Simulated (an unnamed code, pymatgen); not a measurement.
# Lattice constants of YPt₃: measured and computed

YPt₃ in the cubic space group Pm3̄m, a = 4.069 Å, as measured (Journal of Solid State Chemistry 7, 40 (1973)). The cell and the atoms were relaxed at zero pressure with six functionals in the unnamed code.

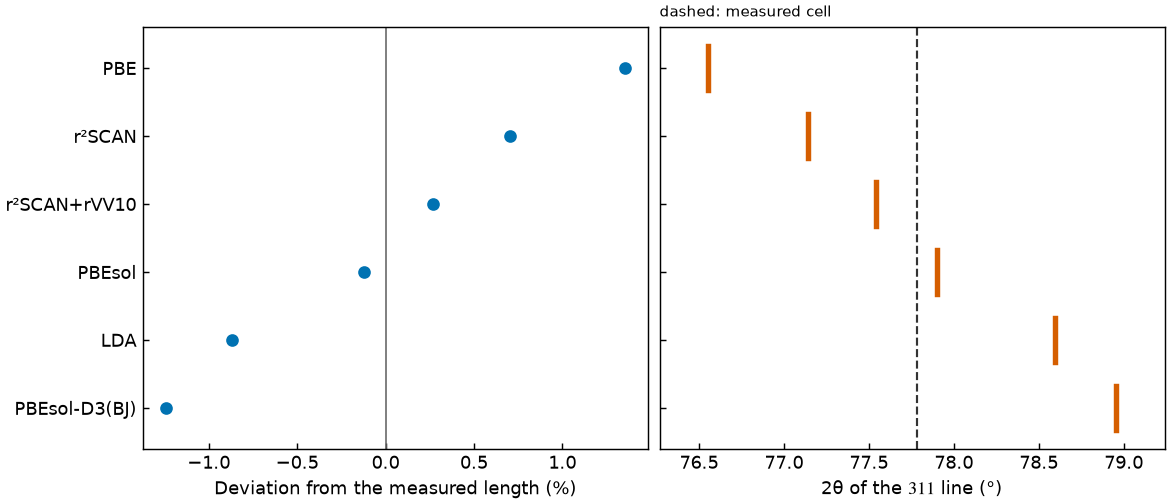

PBEsol comes closest to the measured volume (−0.4 %); PBEsol-D3(BJ) gives the smallest cell (−3.7 %) and PBE the largest (+4.1 %). LDA, PBEsol and PBE follow in their usual order: LDA binds most strongly, PBE least. The dispersion correction in PBEsol-D3(BJ) makes the cell's volume 3.3 % smaller than with PBEsol alone. In a powder pattern that matters: with Cu Kα₁ radiation (1.5406 Å) the (311) line stands at 77.78° for the measured cell and between 76.55° and 78.95° for the computed ones, a smaller cell giving the larger angle. The computed cells leave out thermal expansion and zero-point motion, which usually make a real cell slightly larger; the temperature of the measurement isn't recorded.

| functional | a (Å) | volume (%) |
| --- | --- | --- |
| measured | 4.069 |  |
| PBEsol-D3(BJ) | 4.018 | −3.7 |
| LDA | 4.034 | −2.6 |
| PBEsol | 4.064 | −0.4 |
| r²SCAN+rVV10 | 4.080 | +0.8 |
| r²SCAN | 4.098 | +2.1 |
| PBE | 4.124 | +4.1 |

Wall times of the underlying runs (YPt3), all on 4 threads of Arm Neoverse V1, shared host:

| program | run | level | atoms | k-mesh | cutoff | wall time |
| --- | --- | --- | --- | --- | --- | --- |
| pymatgen | X-ray powder pattern | – | – | – | – | 1.6 s |
| unnamed code | cell relaxation | PBEsol | 4 | 8×8×8 | 420 eV | 5.2 s |
| unnamed code | cell relaxation | PBE | 4 | 8×8×8 | 420 eV | 6.8 s |
| unnamed code | cell relaxation | LDA | 4 | 8×8×8 | 420 eV | 5.7 s |
| unnamed code | cell relaxation | r2SCAN | 4 | 8×8×8 | 500 eV | 13 s |
| unnamed code | cell relaxation | r2SCAN+rVV10 | 4 | 8×8×8 | 500 eV | 17 s |
| unnamed code | cell relaxation | PBEsol-D3(BJ) | 4 | 8×8×8 | 420 eV | 7.2 s |
